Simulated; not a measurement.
# Ca2As2O7: one candidate structure, part 2 of 3

Where does Ca2As2O7 go from the start given, structure listed in a database for this formula (C2/m, No. 12)?

DFT PBE, scalar-relativistic, plane waves, PAW. The steps go on from the part before.

## Step 3: Relaxing cell and atoms

input.yaml

```yaml
crystal:
  lattice:
    - [3.5341540076, -4.6772948898, 0.0]
    - [3.5341540076, 4.6772948898, 0.0]
    - [-0.9759030839, 0.0, 4.8285130613]
  atoms:
    - { symbol: Ca, position: [0.69322466, 0.30677534, 0.5] }
    - { symbol: Ca, position: [0.30677534, 0.69322466, 0.5] }
    - { symbol: As, position: [0.77371285, 0.77371285, 0.09052029] }
    - { symbol: As, position: [0.22628715, 0.22628715, 0.90947971] }
    - { symbol: O, position: [0.91564369, 0.61648008, 0.27677045] }
    - { symbol: O, position: [0.38351992, 0.08435631, 0.72322955] }
    - { symbol: O, position: [0.08435631, 0.38351992, 0.72322955] }
    - { symbol: O, position: [0.61648008, 0.91564369, 0.27677045] }
    - { symbol: O, position: [0.0, 0.0, 0.0] }
    - { symbol: O, position: [0.6178422, 0.6178422, 0.78626192] }
    - { symbol: O, position: [0.3821578, 0.3821578, 0.21373808] }
basis:
  ecutwfc: 420
kpoints:
  mp_grid: { grid: [4, 4, 6] }
hamiltonian:
  xc: pbe
scf:
  occupations: { method: gaussian, width: 0.02 }
output:
  forces: true
  stress: true
  eigenvalues: true
relax:
  adjacent_minimum: "off"
  f_tol: 0.01
  max_steps: 80
  cell: { stress_tol: 0.05 }
```

Launch:

```bash
dft run input.yaml --threads 1 --pin off --max-ram 2560MiB --backend cpu --events-out ev --progress --plain --runs-dir out
```

The log of the run:

```text
Warning: RAYON_NUM_THREADS=1 ignored (pool sized by the plan → 1); use --threads N
Engine: dft, aarch64-unknown-linux-gnu
Pseudopotentials: kind: paw
Pseudopotential: Ca, paw, valence charge 10, recommended cutoff 420 eV (normal), Ca.paw
Pseudopotential: As, paw, valence charge 15, recommended cutoff 420 eV (normal), As.paw
Pseudopotential: O, paw, valence charge 6, recommended cutoff 420 eV (normal), O.paw
Functional definition: PBE
  parameter kappa = 0.804
  parameter beta = 0.06672455060314922
  exchange = pbe_x(kappa = kappa, mu = beta*pi^2/3)
  correlation = pbe_c(beta = beta)
Crystal: 11 atoms, lattice volume = 159.633 Å³
Basis set: ecut = 420 eV, 3119 PW (Γ), exchange–correlation on 80×80×72 points (8 copies of the dense FFT grid, shifted against one another)
Bands: 57, of which v1, the nominal top of the filled ones, is band 46 counted from 1 (45 counted from 0)
Symmetry: 4 space group operations
Space group: C2/m (ITA 12), of the structure as read, at distance tolerance 5.4e-5 Å
k-points: 34 of 96
Non-local potential: Ca, projectors of the file, l = 0: 3, l = 1: 2, l = 2: 2
Non-local potential: As, projectors of the file, l = 0: 2, l = 1: 2, l = 2: 3, l = 3: 1
Non-local potential: O, projectors of the file, l = 0: 2, l = 1: 2, l = 2: 1
PAW form: soft (Blöchl's): semilocal exchange-correlation on the pseudo side does not see the compensation charge
PAW one-centre angular grid: Ca, 110 points (default); XC on 64 Gauss nodes
PAW one-centre angular grid: As, 590 points (default); XC on 64 Gauss nodes
PAW one-centre angular grid: O, 110 points (default); XC on 64 Gauss nodes
Initial density: superposition of atomic densities (neutral atoms: chi_scale 0, normalization atom), corrected by the library's trained network
Initial wavefunctions: pseudopotential atomic-orbital guess
Functional: x = pbe(κ = 0.804, μ = 0.2195149727645171), c = pbe(β = 0.06672455060314922)
SCF iter   1: F=—  HF=-17323.472304 eV  |F-HF|=—  |Δ(HF+E_count)|=         —  Δρ=1.33e-3  dr2=1.21e-3  ethr=1.77e-3  ⟨swp⟩=8.8  Hψ=9324  notcnv=0  defer=28
preconditioner: auto → Resta (q_TF=auto, 2.489 Å⁻¹)  ε∞=3.4  [insulator: Δε(μ)=3.737 eV  Ē_g=15.807 eV  σ=0.020 eV  W_gap=1.00  n_scr=42 (ndim 8)  ℏωp=24.2 eV  f_vac=0.150  D(μ)=0.00/eV (n_scr^D=0)  ε∞_Penn≈3.4]
SCF iter   2: F=—  HF=-17323.475459 eV  |F-HF|=—  |Δ(HF+E_count)|=   3.16e-3  Δρ=6.71e-4  dr2=2.75e-4  ethr=1.32e-6  ⟨swp⟩=2.8  Hψ=4269  notcnv=0  defer=129
SCF iter   3: F=—  HF=-17323.476079 eV  |F-HF|=—  |Δ(HF+E_count)|=   6.20e-4  Δρ=2.72e-4  dr2=6.70e-5  ethr=2.99e-7  ⟨swp⟩=2.0  Hψ=2952  notcnv=0  defer=129
SCF iter   4: F=—  HF=-17323.476221 eV  |F-HF|=—  |Δ(HF+E_count)|=   1.41e-4  Δρ=5.73e-5  dr2=4.66e-6  ethr=7.28e-8  ⟨swp⟩=2.0  Hψ=2625  notcnv=0  defer=129
SCF iter   5: F=—  HF=-17323.476223 eV  |F-HF|=—  |Δ(HF+E_count)|=   2.51e-6  Δρ=2.55e-5  dr2=9.68e-7  ethr=5.06e-9  ⟨swp⟩=2.0  Hψ=2513  notcnv=0  defer=129
SCF iter   6: F=—  HF=-17323.476224 eV  |F-HF|=—  |Δ(HF+E_count)|=   8.45e-7  Δρ=1.53e-5  dr2=2.81e-7  ethr=1.05e-9  ⟨swp⟩=2.0  Hψ=3295  notcnv=0  defer=129
SCF iter   7: F=-17323.476224 eV  HF=-17323.476224 eV  |F-HF|=2.09e-8  |Δ(HF+E_count)|=   3.23e-8  Δρ=4.07e-6  dr2=2.03e-8  ethr=1.09e-10  ⟨swp⟩=11.0  Hψ=8742  notcnv=0
SCF 1 converged in 7 iterations: F = -17323.476224 eV  dr2 = 2.03e-8
relax step   1: F+E_penalty+E_count = -17323.47622393 eV  Δ(F+E_penalty+E_count) = +0.000e0 eV  max|allowed force component| = 3.404e-1 eV/Å  Δτ_max = 0.0000 Å  P = +3.456 GPa  Ω = 159.633 Å³  (7 SCF iters, dr2 threshold 1.00e-7 eV, accepted)
Crystal: 11 atoms, lattice volume = 163.393 Å³
Basis set: ecut = 420 eV, 3205 PW (Γ), exchange–correlation on 80×80×72 points (8 copies of the dense FFT grid, shifted against one another)
Initial density: handed on by an earlier stage of this run
Initial wavefunctions: those handed on with the density
iter 1 solved again at ethr=3.28e-5 eV; its pass at ethr=3.10e-3 eV (dr2=3.02e-2 eV) is discarded
SCF iter   1: F=—  HF=-17323.510830 eV  |F-HF|=—  |Δ(HF+E_count)|=         —  Δρ=4.13e-3  dr2=3.03e-2  ethr=3.28e-5  ⟨swp⟩=3.6  Hψ=8772  notcnv=0
preconditioner: auto → Resta (q_TF=auto, 2.479 Å⁻¹)  ε∞=3.3  [insulator: Δε(μ)=3.557 eV  Ē_g=15.690 eV  σ=0.020 eV  W_gap=1.00  n_scr=42 (ndim 8)  ℏωp=24.0 eV  f_vac=0.160  D(μ)=0.00/eV (n_scr^D=0)  ε∞_Penn≈3.3]
SCF iter   2: F=—  HF=-17323.503682 eV  |F-HF|=—  |Δ(HF+E_count)|=   7.15e-3  Δρ=1.93e-3  dr2=5.72e-3  ethr=3.28e-5  ⟨swp⟩=4.0  Hψ=3376  notcnv=0
SCF iter   3: F=—  HF=-17323.502493 eV  |F-HF|=—  |Δ(HF+E_count)|=   1.19e-3  Δρ=8.48e-4  dr2=1.65e-3  ethr=6.21e-6  ⟨swp⟩=3.6  Hψ=3219  notcnv=0
SCF iter   4: F=—  HF=-17323.502214 eV  |F-HF|=—  |Δ(HF+E_count)|=   2.80e-4  Δρ=2.88e-4  dr2=1.62e-4  ethr=1.79e-6  ⟨swp⟩=2.6  Hψ=2944  notcnv=0
SCF iter   5: F=—  HF=-17323.502219 eV  |F-HF|=—  |Δ(HF+E_count)|=   5.73e-6  Δρ=1.65e-4  dr2=3.61e-5  ethr=1.76e-7  ⟨swp⟩=2.0  Hψ=3106  notcnv=0
SCF iter   6: F=—  HF=-17323.502225 eV  |F-HF|=—  |Δ(HF+E_count)|=   5.12e-6  Δρ=4.26e-5  dr2=2.69e-6  ethr=3.93e-8  ⟨swp⟩=2.0  Hψ=2709  notcnv=0
SCF iter   7: F=-17323.502228 eV  HF=-17323.502228 eV  |F-HF|=1.19e-7  |Δ(HF+E_count)|=   3.60e-6  Δρ=2.38e-5  dr2=8.32e-7  ethr=1.20e-9  ⟨swp⟩=8.4  Hψ=9531  notcnv=0
SCF 2 converged in 7 iterations: F = -17323.502228 eV  dr2 = 8.32e-7
relax step   2: F+E_penalty+E_count = -17323.50222807 eV  Δ(F+E_penalty+E_count) = -2.600e-2 eV  max|allowed force component| = 2.369e-1 eV/Å  Δτ_max = 0.0170 Å  P = +0.885 GPa  Ω = 163.393 Å³  energy of the carried Pulay correction = -1.233e-2 eV  (7 SCF iters, dr2 threshold 1.10e-6 eV, accepted)
Crystal: 11 atoms, lattice volume = 163.804 Å³
Basis set: ecut = 420 eV, 3213 PW (Γ), exchange–correlation on 80×80×72 points (8 copies of the dense FFT grid, shifted against one another)
iter 1 solved again at ethr=5.26e-6 eV; its pass at ethr=3.10e-3 eV (dr2=4.84e-3 eV) is discarded
SCF iter   1: F=—  HF=-17323.508755 eV  |F-HF|=—  |Δ(HF+E_count)|=         —  Δρ=2.54e-3  dr2=4.61e-3  ethr=5.26e-6  ⟨swp⟩=3.5  Hψ=8561  notcnv=0
preconditioner: auto → Resta (q_TF=auto, 2.478 Å⁻¹)  ε∞=3.3  [insulator: Δε(μ)=3.501 eV  Ē_g=15.622 eV  σ=0.020 eV  W_gap=1.00  n_scr=42 (ndim 8)  ℏωp=23.9 eV  f_vac=0.155  D(μ)=0.00/eV (n_scr^D=0)  ε∞_Penn≈3.3]
SCF iter   2: F=—  HF=-17323.507899 eV  |F-HF|=—  |Δ(HF+E_count)|=   8.57e-4  Δρ=1.13e-3  dr2=6.40e-4  ethr=5.01e-6  ⟨swp⟩=2.1  Hψ=3110  notcnv=0
SCF iter   3: F=—  HF=-17323.507947 eV  |F-HF|=—  |Δ(HF+E_count)|=   4.88e-5  Δρ=5.03e-4  dr2=1.63e-4  ethr=6.96e-7  ⟨swp⟩=2.1  Hψ=2607  notcnv=0
SCF iter   4: F=—  HF=-17323.507964 eV  |F-HF|=—  |Δ(HF+E_count)|=   1.71e-5  Δρ=1.37e-4  dr2=2.42e-5  ethr=1.77e-7  ⟨swp⟩=2.0  Hψ=2545  notcnv=0
SCF iter   5: F=—  HF=-17323.507963 eV  |F-HF|=—  |Δ(HF+E_count)|=   1.77e-6  Δρ=4.55e-5  dr2=3.24e-6  ethr=2.63e-8  ⟨swp⟩=2.0  Hψ=2983  notcnv=0
SCF iter   6: F=-17323.507964 eV  HF=-17323.507964 eV  |F-HF|=1.89e-7  |Δ(HF+E_count)|=   9.31e-7  Δρ=1.56e-5  dr2=4.37e-7  ethr=1.20e-9  ⟨swp⟩=7.8  Hψ=9012  notcnv=0
SCF 3 converged in 6 iterations: F = -17323.507964 eV  dr2 = 4.37e-7
relax step   3: F+E_penalty+E_count = -17323.50796380 eV  Δ(F+E_penalty+E_count) = -5.736e-3 eV  max|allowed force component| = 5.038e-2 eV/Å  Δτ_max = 0.0145 Å  P = +0.024 GPa  Ω = 163.804 Å³  energy of the carried Pulay correction = -1.365e-2 eV  (6 SCF iters, dr2 threshold 1.10e-6 eV, accepted)
[... 10 lines left out ...]
relax step   4: F+E_penalty+E_count = -17323.50873268 eV  Δ(F+E_penalty+E_count) = -7.689e-4 eV  max|allowed force component| = 1.481e-2 eV/Å  Δτ_max = 0.0059 Å  P = -0.030 GPa  Ω = 163.697 Å³  energy of the carried Pulay correction = -1.331e-2 eV  (6 SCF iters, dr2 threshold 1.59e-7 eV, accepted)
[... 11 lines left out ...]
relax step   5: F+E_penalty+E_count = -17323.50885625 eV  Δ(F+E_penalty+E_count) = -1.236e-4 eV  max|allowed force component| = 1.529e-2 eV/Å  Δτ_max = 0.0027 Å  P = -0.000 GPa  Ω = 163.685 Å³  energy of the carried Pulay correction = -1.327e-2 eV  (6 SCF iters, dr2 threshold 1.37e-8 eV, accepted)
[... 9 lines left out ...]
relax step   6: F+E_penalty+E_count = -17323.50886311 eV  Δ(F+E_penalty+E_count) = -6.867e-6 eV  max|allowed force component| = 5.537e-4 eV/Å  Δτ_max = 0.0005 Å  P = -0.000 GPa  Ω = 163.686 Å³  energy of the carried Pulay correction = -1.327e-2 eV  (5 SCF iters, dr2 threshold 1.46e-8 eV, accepted)
[... 10 lines left out ...]
relax step   7: F+E_penalty+E_count = -17323.52434962 eV  Δ(F+E_penalty+E_count) = -1.549e-2 eV  max|allowed force component| = 1.075e-3 eV/Å  Δτ_max = 0.0000 Å  P = +0.157 GPa  Ω = 163.686 Å³  stress off target by 2.11e-1 GPa  SCF on the basis re-selected at this cell (its energy is not comparable with the rows above)  (7 SCF iters)
[... 11 lines left out ...]
relax step   8: F+E_penalty+E_count = -17323.52352770 eV  Δ(F+E_penalty+E_count) = +8.219e-4 eV  max|allowed force component| = 3.306e-3 eV/Å  Δτ_max = 0.0014 Å  P = +0.008 GPa  Ω = 163.992 Å³  energy of the carried Pulay correction = -9.984e-4 eV  (6 SCF iters, dr2 threshold 1.11e-7 eV, accepted)
iter 1 solved again at ethr=2.03e-7 eV; its pass at ethr=3.10e-3 eV (dr2=1.87e-4 eV) is discarded
SCF iter   1: F=—  HF=-17323.524552 eV  |F-HF|=—  |Δ(HF+E_count)|=         —  Δρ=3.13e-5  dr2=9.72e-8  ethr=2.03e-7  ⟨swp⟩=4.0  Hψ=14408  notcnv=0
eigensolver tolerance schedule: the retry pair's looser diagonalisation over-reported the residual by 1923.90 of it (diagonalisation noise at 0.14 of the residual, at the tolerance the schedule requests for it); recorded, not acted on — ethr = c·dr2/N_el stays at c = 1.0e-1
preconditioner: auto → Resta (q_TF=auto, 2.478 Å⁻¹)  ε∞=3.3  [insulator: Δε(μ)=3.488 eV  Ē_g=15.621 eV  σ=0.020 eV  W_gap=1.00  n_scr=42 (ndim 8)  ℏωp=23.9 eV  f_vac=0.155  D(μ)=0.00/eV (n_scr^D=0)  ε∞_Penn≈3.3]
SCF iter   2: F=—  HF=-17323.524611 eV  |F-HF|=—  |Δ(HF+E_count)|=   5.98e-5  Δρ=1.56e-5  dr2=2.95e-8  ethr=1.06e-10  ⟨swp⟩=2.7  Hψ=3660  notcnv=0
SCF iter   3: F=—  HF=-17323.524621 eV  |F-HF|=—  |Δ(HF+E_count)|=   9.73e-6  Δρ=3.70e-6  dr2=5.28e-9  ethr=3.20e-11  ⟨swp⟩=2.0  Hψ=2652  notcnv=0
SCF iter   4: F=—  HF=-17323.524621 eV  |F-HF|=—  |Δ(HF+E_count)|=   3.78e-7  Δρ=6.21e-7  dr2=6.13e-10  ethr=5.74e-12  ⟨swp⟩=2.0  Hψ=2792  notcnv=0
SCF iter   5: F=—  HF=-17323.524621 eV  |F-HF|=—  |Δ(HF+E_count)|=   4.64e-9  Δρ=3.72e-7  dr2=2.27e-10  ethr=1.00e-12  ⟨swp⟩=2.0  Hψ=2548  notcnv=0
SCF iter   6: F=-17323.524621 eV  HF=-17323.524621 eV  |F-HF|=0.00e0  |Δ(HF+E_count)|=   1.94e-9  Δρ=1.39e-7  dr2=2.64e-11  ethr=1.00e-12  ⟨swp⟩=5.1  Hψ=6514  notcnv=0
SCF 9 converged in 6 iterations: F = -17323.524621 eV  dr2 = 2.64e-11
relax step   9: F+E_penalty+E_count = -17323.52462148 eV  Δ(F+E_penalty+E_count) = -1.094e-3 eV  max|allowed force component| = 3.272e-3 eV/Å  Δτ_max = 0.0000 Å  P = +0.013 GPa  Ω = 163.992 Å³  stress off target by 1.68e-2 GPa  SCF on the basis re-selected at this cell (its energy is not comparable with the rows above)  (6 SCF iters)
basis re-selected at this cell: Δ(F+E_penalty+E_count) = -1.094e-3 eV, ΔP = +0.005 GPa vs the last step (what re-selecting the basis moved, of the pressure what is left beyond the Pulay correction that the steps carried, after the strain that the cell walked since its last selection, with what the two solves' SCF thresholds leave and, on support functions, any second-order correction that the steps lacked; it is no measure of the basis error at this ecutwfc). This SCF's stress stands 1.68e-2 GPa from its target on what of the cell is left free (relax.cell.stress_tol is 5.00e-2 GPa) and its largest allowed force component is 3.27e-3 eV/Å (relax.f_tol is 1.00e-2 eV/Å): within both
SCF converged after 6 iterations
Free energy (F): -17323.524621 eV
Harris-Foulkes:  -17323.524621 eV  (|F-HF|=0.00e0)
Internal energy: -17323.524621 eV  (E = F + TS)
E sigma→0 (E₀):  -17323.524621 eV
Fermi energy:    6.204810 eV
--- Per-component energies (eV) ---
  E_band       = -1020.188468
  E_kinetic    = 1989.775167
  E_local      = -9021.252262  (includes V_loc(G=0)·N_el)
  E_nonlocal   = -864.076481
  E_hartree    = 3986.254951
  E_xc         = -947.391491
  E_vxc        = -1157.849098  (∫ρ·V_xc dr)
  E_paw        = -6509.042632  (= ΣΔE_a)
  E_vpaw       = 60.687034  (= ΣTr[D̂ρ^β])
  E_aug_tail   = 0.017120  (compensation charges beyond the density's cutoff)
  E_ewald      = -5957.808993
  E_smearing   = -0.000000  (= −TS)
  E_closure    = -0.000000  (closes the sum)
  Σ components = -17323.524621   (vs F -17323.524621, Δ=0.00e0)
--- Forces (eV/Å), atoms counted from 1 ---
  atom   1  Ca    -0.00000000    -0.00004592    -0.00000000
  atom   2  Ca     0.00000000     0.00004592     0.00000000
  atom   3  As     0.00327158    -0.00000000     0.00306806
  atom   4  As    -0.00327158     0.00000000    -0.00306806
  atom   5  O     -0.00029903    -0.00048609    -0.00040080
  atom   6  O      0.00029903    -0.00048609     0.00040080
  atom   7  O      0.00029903     0.00048609     0.00040080
  atom   8  O     -0.00029903     0.00048609    -0.00040080
  atom   9  O      0.00000000     0.00000000    -0.00000000
  atom  10  O     -0.00058709     0.00000000    -0.00161849
  atom  11  O      0.00058709    -0.00000000     0.00161849
  max |Σ_I F_I| component: 4.34e-19 eV/Å
--- Stress (GPa, compression-positive) ---
        0.009672      -0.000000       0.002663
       -0.000000       0.016771      -0.000000
        0.002663      -0.000000       0.012987
  P = ⅓ Tr σ = 0.0131 GPa (0.131 kbar)
--- Band table (eV; the first three rows and the last of 34) ---
  k-point 0: bands = ["-32.9803", "-32.9591", "-31.1584", "-31.1463", "-31.0842", "-31.0834", "-31.0828", "-31.0812", "-30.9945", "-30.9939", "-30.9855", "-30.9849", "-14.8767", "-14.4037", "-14.3288", "-14.3180", "-14.1235", "-14.0782", "-14.0297", "-13.6435", "-12.6482", "-11.8706", "-11.8138", "-11.7658", "-11.7249", "-4.8008", "-2.6863", "-0.6915", "0.2665", "0.3507", "0.5938", "0.6822", "1.7321", "2.0863", "2.5028", "2.8793", "3.0253", "3.3145", "3.4280", "3.4829", "3.6745", "3.7294", "3.9998", "4.0996", "4.1562", "4.4489", "7.9486", "10.7865", "10.9633", "11.4304", "11.6979", "12.1463", "12.1863", "12.1920", "12.2515", "12.5606", "12.9040"]
  k-point 1: bands = ["-32.9802", "-32.9591", "-31.1584", "-31.1463", "-31.0842", "-31.0834", "-31.0828", "-31.0812", "-30.9945", "-30.9939", "-30.9855", "-30.9849", "-14.9343", "-14.3998", "-14.3940", "-14.2204", "-14.1222", "-14.0330", "-14.0306", "-13.5955", "-12.6152", "-11.8987", "-11.8865", "-11.8142", "-11.7172", "-4.8214", "-2.5508", "-0.7326", "0.2327", "0.3731", "0.5674", "0.7461", "1.7182", "2.1596", "2.5082", "2.9521", "2.9546", "3.1738", "3.3541", "3.4926", "3.6440", "3.7377", "3.8868", "4.1715", "4.2296", "4.3893", "8.2456", "10.6161", "11.1274", "11.6159", "11.8018", "12.0909", "12.1427", "12.2798", "12.3721", "12.6333", "12.8614"]
  k-point 2: bands = ["-32.9801", "-32.9590", "-31.1584", "-31.1463", "-31.0842", "-31.0834", "-31.0828", "-31.0812", "-30.9945", "-30.9939", "-30.9855", "-30.9849", "-15.0192", "-14.4802", "-14.3919", "-14.1191", "-14.0470", "-14.0324", "-13.9893", "-13.4973", "-12.5133", "-12.0572", "-11.9659", "-11.9149", "-11.7053", "-4.8592", "-2.2497", "-0.8010", "0.1095", "0.3133", "0.5717", "0.9416", "1.7244", "2.3409", "2.4524", "2.7960", "3.0620", "3.0666", "3.1468", "3.3737", "3.5439", "3.7862", "3.8582", "4.1565", "4.3385", "4.3941", "8.8290", "10.3097", "11.5113", "11.9655", "11.9850", "12.1421", "12.1573", "12.2489", "12.4585", "12.9173", "12.9302"]
  k-point 33: bands = ["-32.9716", "-32.9675", "-31.1584", "-31.1463", "-31.0843", "-31.0834", "-31.0828", "-31.0812", "-30.9945", "-30.9939", "-30.9855", "-30.9848", "-14.9439", "-14.4238", "-14.3500", "-14.1968", "-14.0525", "-14.0495", "-13.9444", "-13.8108", "-12.4920", "-12.0277", "-11.8889", "-11.7729", "-11.7369", "-4.8112", "-2.4377", "-0.9409", "0.0790", "0.2116", "0.4405", "0.9076", "1.5692", "2.4904", "2.7133", "2.8785", "3.0215", "3.0360", "3.5322", "3.5459", "3.5970", "3.8231", "3.9723", "4.2486", "4.2835", "4.3455", "8.9261", "10.4272", "11.3397", "11.6143", "11.8653", "12.1601", "12.3897", "12.3946", "12.5403", "12.6805", "12.9806"]
--- Relaxed structure (7 steps of the walk, 7 accepted, 2 SCFs on fresh bases) ---
  F+E_penalty+E_count = -17323.52462148 eV   max|allowed force component| = 3.272e-3 eV/Å   (the final SCF, on the basis selected at the relaxed cell)
  cell:  # Å, volume = 163.9918 Å³
    - [3.575508472105295, -4.714014492014653, -0.009719428971671128]
    - [3.575508472105295, 4.714014492014653, -0.009719428971671128]
    - [-1.0006015942066062, -8.933088970534499e-35, 4.867502793066427]
  atoms:
    - { symbol: Ca, position: [0.6926824436994524, 0.3073175563005477, 0.5] }
    - { symbol: Ca, position: [0.3073175563005477, 0.6926824436994524, 0.5] }
    - { symbol: As, position: [0.7743228498422154, 0.7743228498422154, 0.09233191557714815] }
    - { symbol: As, position: [0.22567715015778472, 0.22567715015778472, 0.9076680844228523] }
    - { symbol: O, position: [0.9162822355430724, 0.6170275653826545, 0.2781794840451717] }
    - { symbol: O, position: [0.3829724346173457, 0.0837177644569277, 0.7218205159548285] }
    - { symbol: O, position: [0.0837177644569277, 0.3829724346173457, 0.7218205159548285] }
    - { symbol: O, position: [0.6170275653826545, 0.9162822355430724, 0.2781794840451717] }
    - { symbol: O, position: [4.746659611008703e-20, 6.432485904788252e-20, 8.16515002536055e-20] }
    - { symbol: O, position: [0.6184438869728958, 0.6184438869728958, 0.7870591566348006] }
    - { symbol: O, position: [0.38155611302710435, 0.38155611302710435, 0.21294084336519947] }
```

Run time: 2.4 min. Hardware: 1 thread of Arm Neoverse V2, shared host; peak memory 0.55 GiB.

Relaxation path:

```
step  E - E(step 1) (eV/cell)  largest force component (eV/Å)  pressure (GPa)  volume (Å³)
   1                   0.0000                          0.3404            3.46       159.63
   2                  -0.0260                          0.2369            0.89       163.39
   3                  -0.0317                          0.0504            0.02       163.80
   4                  -0.0325                          0.0148           -0.03       163.70
   5                  -0.0326                          0.0153            0.00       163.68
   6                  -0.0326                          0.0006            0.00       163.69
   7                  -0.0481                          0.0011            0.16       163.69
   8                  -0.0473                          0.0033            0.01       163.99
   9                  -0.0484                          0.0033            0.01       163.99
```

Step 1 is the start. Steps 7, 9 each repeat the geometry before them on a plane-wave basis chosen anew, so the energy can jump there without any move.

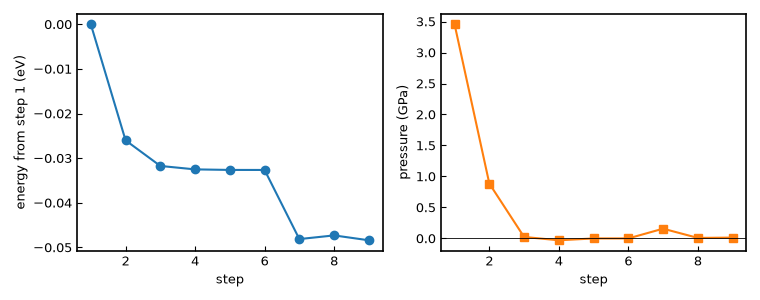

Energy and pressure along the relaxation.

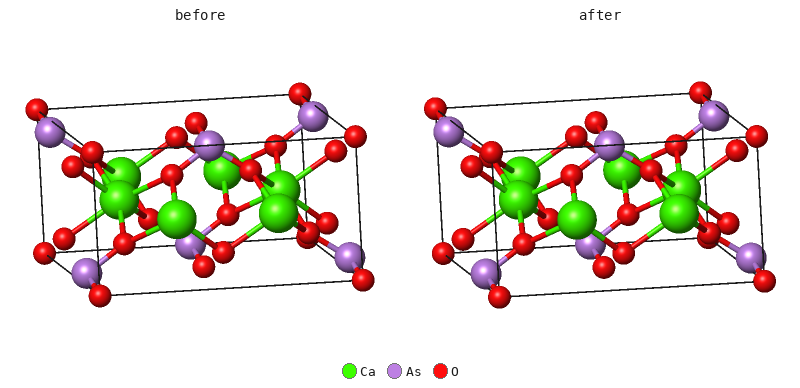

Before and after, at one scale. The change is too small to see at this scale.

Lengths and angles in the start's conventional setting:

|  | before | after | change |
| --- | --- | --- | --- |
| a (Å) | 7.068 | 7.151 | +1.2 % |
| b (Å) | 9.355 | 9.428 | +0.8 % |
| c (Å) | 4.926 | 4.969 | +0.9 % |
| β (°) | 101.43 | 101.77 | +0.3 % |
| volume (Å³/atom) | 14.51 | 14.91 | +2.7 % |
| shortest distance (Å) | 1.675 | 1.689 | +0.8 % |
| space group (0.01 Å) | C2/m | C2/m | same |

The run keeps the 4 symmetry operations of the start, so it could not have lowered the symmetry.

(Continued in part 3 of 3.)
